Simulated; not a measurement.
# The complex V_N-V_Al in AlN (F-43m) at charge −2, part 2 of 2

One charge state (−2) of a complex in AlN (F-43m), run in a cell of 54 host atoms with 1 N and 1 Al taken out.

Plane-wave PAW DFT, r2SCAN; relaxation and single points of a defect supercell at fixed charge in a uniform background.

So far: Set-up; Relaxing the atoms, r2SCAN.

## (2) Relaxing the atoms, r2SCAN (continued)

Level of this step: plane-wave PAW DFT, r2SCAN; relaxation of all atoms of a defect supercell at fixed charge in a uniform background; PAW set soft_1.

The steps of the relaxation:

```csv
step,energy less that of the first step (eV),largest force component (eV/Å)
1,0.0000,2.3936
2,-1.9999,1.1528
3,-2.2988,1.5073
4,-2.6427,0.2539
5,-2.6843,0.3053
6,-1.3516,2.7360
7,-2.7158,0.1899
8,-2.7191,0.1835
9,-2.7282,0.0551
10,-2.7294,0.0336
11,-2.7304,0.0140
```

Relaxation step 6 was tried and not accepted.

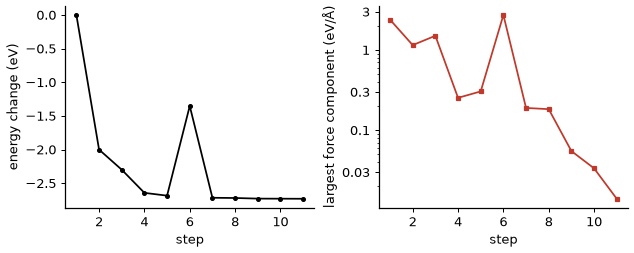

Energy and largest force along the relaxation.

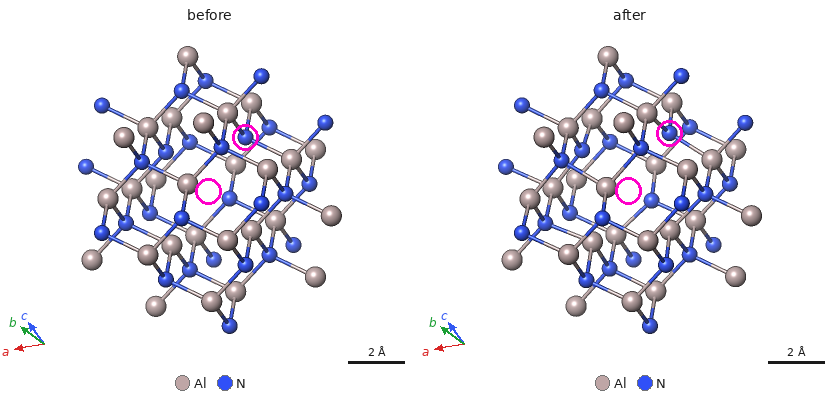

Before and after: the atoms that start within 5 Å of the centre. N12, which moves most, is ringed if it is among them. A ring with no atom in it marks the empty centre.

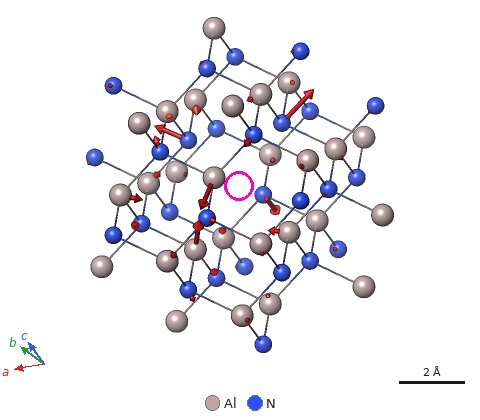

Displacements in the relaxation from the typed sites near the centre, exaggerated, the mean shift taken out; the longest in the cell stands for 0.21 Å. A ring marks the centre wherever it is empty.

The atoms that moved most (Å, from the sites as typed, ahead of the random displacement, the mean shift of all atoms taken out):

| atom | dx | dy | dz | length |
| --- | --- | --- | --- | --- |
| N12 | 0.121 | -0.123 | -0.123 | 0.212 |
| Al31 | -0.120 | 0.119 | 0.026 | 0.171 |
| N24 | -0.101 | 0.090 | -0.101 | 0.169 |
| Al43 | 0.119 | -0.117 | 0.018 | 0.168 |
| N28 | 0.085 | 0.078 | 0.101 | 0.154 |
| Al49 | -0.029 | -0.028 | -0.057 | 0.070 |
| Al25 | -0.042 | -0.039 | 0.026 | 0.063 |
| Al27 | 0.018 | 0.026 | 0.054 | 0.063 |

The largest force component ends at 0.0140 eV/Å, within the tolerance of 0.02 eV/Å. The energy fell by 2.73 eV, counted from the randomly displaced start.

The atoms nearest to the centre after the run:

```csv
atom,distance (Å)
Al43,2.285
Al31,2.292
Al27,2.342
N28,2.513
N24,2.538
N12,2.581
N16,3.188
Al39,3.191
N38,3.192
Al45,3.197
Al33,3.208
Al17,3.216
Al23,3.225
N10,3.225
N22,3.230
Al11,3.240
```

## (3) Levels and charges at this geometry

The relaxed structure is kept and the sampling changed to a 2×2×2 shifted mesh. This run also reports how far each state near the gap is spread, and the spin density at the nuclei.

The sampling is now a 2×2×2 shifted mesh.

File qm2_M2.point/input.yaml:

```yaml
crystal:
  checkpoint: "../qm2_M2.relax.run"
  host: checkpoint
total_charge: -2
basis:
  ecutwfc: 500
  xc_grid: 2
hamiltonian:
  xc: r2scan
  pseudopotentials: { kind: paw, paw: { folder: soft_1 } }
kpoints:
  mp_grid: { grid: [2, 2, 2], shift: [0.5, 0.5, 0.5] }
magnetization:
  spin_polarized: true
  initial_magnetization: 2
  spin_locking: { lock_magnetization: hard }
scf:
  occupations: { method: fermi_dirac, width: 0.01 }
  max_iter: 80
output:
  forces: true
  eigenvalues: true
  charged_corrections:
    epsilon: 4.64
    static_epsilon: 8.51
    defect_position: [0.375, 0.375, 0.541667]
  eigenstates: { localisation: true }
  populations: true
  efg: {}
checkpoint:
  read: "../qm2_M2.relax.run"
  write: "../qm2_M2.point.run"
  compress: false
  write_wavefunctions: false
  write_every: 100000
```

Command:

```bash
dft run input.yaml --threads 4 --pin off --max-ram 7536MiB --backend cpu --events-out ev --progress --plain --runs-dir out
```

Numbers of over 12 decimals in the logs are rounded to 6 here.

Output:

```text
[...]
crystal.checkpoint: the structure is that of <dir>, a `relax` run, at its step 11: its result, under r2scan at a charge of -2 e; 52 atoms read, 0 with a starting moment; crystal.structure_sha256 for this input is
[...]
Crystal: 52 atoms, lattice volume = 563.102 Å³
Basis set: ecut = 500 eV, 14331 PW (Γ), exchange–correlation on 144×144×144 points (8 copies of the dense FFT grid, shifted against one another)
Bands: 158, of which v1, the nominal top of the filled ones, is band 105 counted from 1 (104 counted from 0)
Symmetry: 1 space group operations
[...]
k-points: 4 of 8 (time reversal used)
[...]
Stability of the state it starts from, as read at its close in the collinear treatment: not read, because the mixer in use, unlike msr1, does not test its closes by its own steps (another_mixer); its run was given moments
Starting moments: Σ|m| = 2 μB on 52 of 52 sites; this step starts from the density that it was given
[...]
SCF iter  15: F=-24113.159226 eV  HF=-24113.159226 eV  |F-HF|=3.16e-9  |Δ(HF+E_count)|=   3.23e-8  Δρ=1.16e-6 (↑6.62e-7 ↓1.16e-6)  dr2=1.49e-8  dr2_τ=1.93e-10  dr2_m=1.15e-9  M=2.000 μB ∫|m|=2.192 μB  ethr=3.40e-11  ⟨swp⟩=3.8  Hψ=2854  notcnv=0
SCF 1 converged in 15 iterations: F = -24113.159226 eV  dr2 = 1.49e-8
[...]
this state was not tested for a lower state beside it, because the mixer in use, unlike msr1, does not test its closes by its own steps (another_mixer; see scf.mixing.algorithm and scf.lower_state_search)
SCF converged after 15 iterations
Magnetization: 2.0000 μB (106.0000 up, 104.0000 down)
Absolute magnetization: 2.1987 μB (∫|ρ↑−ρ↓|, with the PAW one-centre terms)
[...]
Per-site moments (μB) at R_I (Å): [(0.000525044, 0.779158), (-0.000736873, 0.777774), (0.000822605, 0.777839), [... 49 left out ...]
Free energy (F): -24113.159226 eV
[...]
Internal energy: -24113.159120 eV  (E = F + TS)
E sigma→0 (E₀):  -24113.159173 eV
Entropy (-TS):   -0.000107 eV (-0.002 meV/atom)
Fermi energy:    8.828512 (↑ 10.245587, ↓ 7.741445) eV
[...]
--- Forces (eV/Å), atoms counted from 1 ---
  atom   1  Al     0.03810250     0.04249659     0.09461874
  atom   2  N      0.02311295     0.01377239    -0.10778974
  [... 9 atoms left out ...]
  atom  12  N     -0.10932208     0.06334756    -0.00549912
  [... 3 atoms left out ...]
  atom  16  N     -0.05599811    -0.00495306     0.09346656
  [... 7 atoms left out ...]
  atom  24  N      0.06091963    -0.11782297     0.00069922
  [... 2 atoms left out ...]
  atom  27  Al    -0.02628741    -0.02550676    -0.01425851
  atom  28  N     -0.14526558    -0.15638315    -0.07252033
  [... 2 atoms left out ...]
  atom  31  Al     0.04102749    -0.16201078     0.00082287
  [... 6 atoms left out ...]
  atom  38  N      0.00750659    -0.05358031     0.09213326
  atom  39  Al     0.04025804     0.00234500    -0.30367623
  [... 3 atoms left out ...]
  atom  43  Al    -0.15409685     0.06286468    -0.00395640
  [... 1 atom left out ...]
  atom  45  Al    -0.19808537     0.22273619     0.12834868
  [... 7 atoms left out ...]
  max |Σ_I F_I| component: 2.70e-3 eV/Å
--- PAW observables at the nuclei: V_zz in 10²¹ V/m², potentials from the cell's mean, atoms counted from 1 ---
  [... 22 lines on atoms farther from the defect left out ...]
  atom  12  N  V_zz =    +5.323923   η = 0.0132   by run symmetry: allowed
            electrostatic potential = -516.146661 V   contact ρ = 1412.932530 e/Å³   contact ρ_s (e/Å³): all electrons +0.582487, valence +1.116723
  [... 6 lines on atoms farther from the defect left out ...]
  atom  16  N  V_zz =    +1.423051   η = 0.3741   by run symmetry: allowed
[...]
atom  24  N  V_zz =    +1.738650   η = 0.1075   by run symmetry: allowed
[...]
atom  27  Al V_zz =    +0.776082   η = 0.8970   by run symmetry: allowed
[...]
atom  28  N  V_zz =    -0.454619   η = 0.2160   by run symmetry: allowed
[...]
atom  31  Al V_zz =    +1.617589   η = 0.1777   by run symmetry: allowed
[...]
atom  38  N  V_zz =    +1.425753   η = 0.3478   by run symmetry: allowed
[...]
atom  39  Al V_zz =    -1.745031   η = 0.4389   by run symmetry: allowed
[...]
atom  43  Al V_zz =    +1.694477   η = 0.1240   by run symmetry: allowed
[...]
atom  45  Al V_zz =    -2.378650   η = 0.0723   by run symmetry: allowed
[...]
--- Charged-cell corrections in eV (Makov–Payne, q = -2.000 e, ε = 4.640 of the electrons, 8.510 with the ions) ---
[...]
E_corr1          = +2.170906  (monopole, q²α_M/2εL)
  F Makov-Payne    = n/a  (the rows are of the electrons' constant alone; dft place-levels tells what screens the charge)
[...]
--- Band table (eV; the first three rows and the last of 8) ---
[...]
[... further k-points left out ...]
--- Löwdin populations: 52 sites ---
  site symbol       q [e]    m [muB]
     0     Al      1.9059     0.0041
     1      N      6.0692    -0.0001
  [... 9 atoms left out ...]
    11      N      5.8953     0.5399
  [... 3 atoms left out ...]
    15      N      6.0437     0.0083
  [... 7 atoms left out ...]
    23      N      6.0067     0.2684
  [... 2 atoms left out ...]
    26     Al      2.2297     0.2062
    27      N      6.0684     0.1111
  [... 2 atoms left out ...]
    30     Al      2.2428     0.1394
  [... 6 atoms left out ...]
    37      N      6.0427     0.0074
    38     Al      1.9260    -0.0054
  [... 3 atoms left out ...]
    42     Al      2.2453     0.1381
  [... 1 atom left out ...]
    44     Al      1.9198     0.0025
  [... 7 atoms left out ...]
  spilling = 0.008704 (of n_electrons = 210.000000)
```

Wall time 3.2 min (4 threads of Arm Neoverse N1, shared host); peak memory 2.9 GiB.

The column dr2 measures how far the density is from self-consistency, as an energy; F and HF (Harris–Foulkes) agree once it is small.

Under r2SCAN at a 2×2×2 shifted mesh the largest force component on this structure is 0.30 eV/Å, so it isn't at rest in these settings.

From eigenstates.tsv, first k-point; energies on the run's zero. The participation number counts the atoms that a state is spread over, of 52; bands count from 0.

```csv
spin,band,energy (eV),occupation,participation,largest share on,share
down,98,6.028,1.00,17.2,N28,0.17
down,99,6.104,1.00,22.2,N28,0.12
down,100,6.121,1.00,22.5,N24,0.10
down,101,6.371,1.00,7.4,N28,0.26
down,102,7.020,1.00,10.5,Al43,0.17
down,103,7.618,1.00,4.7,N28,0.41
down,104,8.005,0.00,3.6,N12,0.42
down,105,10.932,0.00,18.7,Al43,0.12
down,106,11.389,0.00,31.4,Al27,0.09
down,107,11.421,0.00,47.0,Al3,0.04
down,108,11.627,0.00,45.6,Al27,0.04
up,100,6.053,1.00,19.2,N28,0.14
up,101,6.095,1.00,26.8,N52,0.08
up,102,6.614,1.00,13.6,N28,0.15
up,103,6.872,1.00,6.6,N24,0.33
up,104,7.199,1.00,4.6,N28,0.41
up,105,9.820,1.00,12.3,Al43,0.15
up,106,11.145,0.00,17.8,Al27,0.15
up,107,11.343,0.00,46.0,Al3,0.04
up,108,11.563,0.00,45.7,Al27,0.04
up,109,11.673,0.00,42.1,Al31,0.05
up,110,11.836,0.00,43.1,Al31,0.04
```

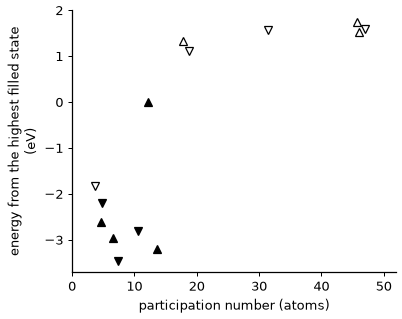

States next to the filling edge at the first k-point: energy against spread. Filled marks are occupied, open marks empty; triangles up and down are the spins.

Under r2SCAN at the first k-point of a 2×2×2 shifted mesh, the highest filled state is spin up, spread over 12 of 52 atoms, and the lowest empty one, 1.81 eV below it, is spin down, spread over 4 of 52 atoms.

Valence electrons by atom (Löwdin), nearest atoms first, with the excess over far atoms of the same element, which can also hold differences between inequivalent host sites (the log counts sites from 0):

| atom | distance from the centre (Å) | electrons | excess |
| --- | --- | --- | --- |
| Al43 | 2.29 | 2.245 | 0.331 |
| Al31 | 2.29 | 2.243 | 0.329 |
| Al27 | 2.34 | 2.230 | 0.316 |
| N28 | 2.51 | 6.068 | 0.006 |
| N24 | 2.54 | 6.007 | -0.055 |
| N12 | 2.58 | 5.895 | -0.167 |
| N16 | 3.19 | 6.044 | -0.018 |
| Al39 | 3.19 | 1.926 | 0.012 |

The largest moments in the atoms' spheres: N12 0.36, N24 0.18, N28 0.07, N52 0.05, N42 0.04, N32 0.04 μB.

Isotropic hyperfine couplings from the contact spin densities (Fermi contact term with core polarisation, no dipolar part), the largest:

```
atom  isotope  distance from the centre (Å)  contact spin density (e/Å³)  A (MHz)
Al27     27Al                          2.34                         1.83    157.7
Al31     27Al                          2.29                        0.232     20.0
Al43     27Al                          2.29                        0.190     16.4
 N12      14N                          2.58                        0.582     13.9
 N44      14N                          3.26                        0.554     13.3
 N32      14N                          3.26                        0.545     13.1
Al17     27Al                          3.22                       -0.128    -11.0
Al11     27Al                          3.24                       -0.127    -10.9
 Al9     27Al                          4.98                        0.120     10.3
Al21     27Al                          4.98                        0.118     10.2
```

From the caveats of place-levels on the r2SCAN run of this state at a 2×2×2 shifted mesh, each cut to its opening words:

- charge −2 (2 μB): it parts from the run at its places by a charge that spreads by about 2.1 Å along one vector (1.3 Å or more is wide), by its potential at epsilon 4.64, taken [...]
- charge −2 (2 μB): the host's ions (past the first shell or, of a walk that freed a part, those that it held) aren't shown at rest: they stand up to 0.068 Å off their sites, 0.47 [...]
- charge −2 (2 μB): its moments are held at its close (magnetization.spin_locking), by a field of 1.027 eV a Bohr magneton, and its energy and levels are of the state that this [...]
- charge −2 (2 μB): flagged: stability check not made

## (4) Results

```
charge                                                                 : −2
total moment                                                           : 2.00 μB, locked in the input
energy over the lowest state of this charge, uncorrected               : 2.50 eV
energy gained in the first finished relaxation of this state as set up : 2.73 eV, from the randomly displaced start
largest displacement from the ideal sites                              : 0.21 Å
atoms nearest to the centre                                            : Al 2.29, Al 2.29, Al 2.34, N 2.51, N 2.54, N 2.58 Å
correction by place-levels, image charge and alignment (r2SCAN)        : 2.06 eV
highest filled state at the first k-point                              : spin up, spread over 12 of 52 atoms
lowest empty state at the first k-point                                : 1.81 eV below it, spin down, spread over 4 of 52 atoms
```

In words: At charge −2 the cell relaxes by 2.73 eV from its start (a figure that depends in part on that start) in its first finished relaxation; after the last one (r2SCAN) atoms stand up to 0.21 Å from the ideal sites; at the first k-point the highest filled state is spread over 12 of 52 atoms and the lowest empty one lies 1.81 eV below it. place-levels (r2SCAN) holds charge −2 at 0 μB (lowest) and 2 μB (2.42 eV over the lowest), and puts (−1/−2) at 2.45 eV above the valence top, with a gap of 3.92 eV. Another run of this charge, with another spin or start, lies 2.50 eV lower under r2SCAN at a 2×2×2 shifted mesh, so this is not the ground state. The energy fell by 2.730 eV from the randomly displaced start; against the sites as typed, N12 ends farthest off, by 0.21 Å, once the mean shift is taken out. What this leaves open: r2SCAN makes the gap too small and tends to spread out bound carriers; force components of up to 0.30 eV/Å remain in a run at the final settings.

[Logs are printed without paths, hosts, clocks, repeated set-up lines and the standing remarks that a program may print on its own settings, such as how far it seeks lower states.]

[Hosts, paths, dates, database ids (printed as entryN), source tags and the programs' standing remarks are cut or masked in the printed files.]

[A defect's name tells the site on which it was built; relaxed atoms can leave that site.]

[For some hosts the program warned that the k-mesh of the response run may be too coarse for force constants and the static dielectric constant; such warnings are not shown here.]
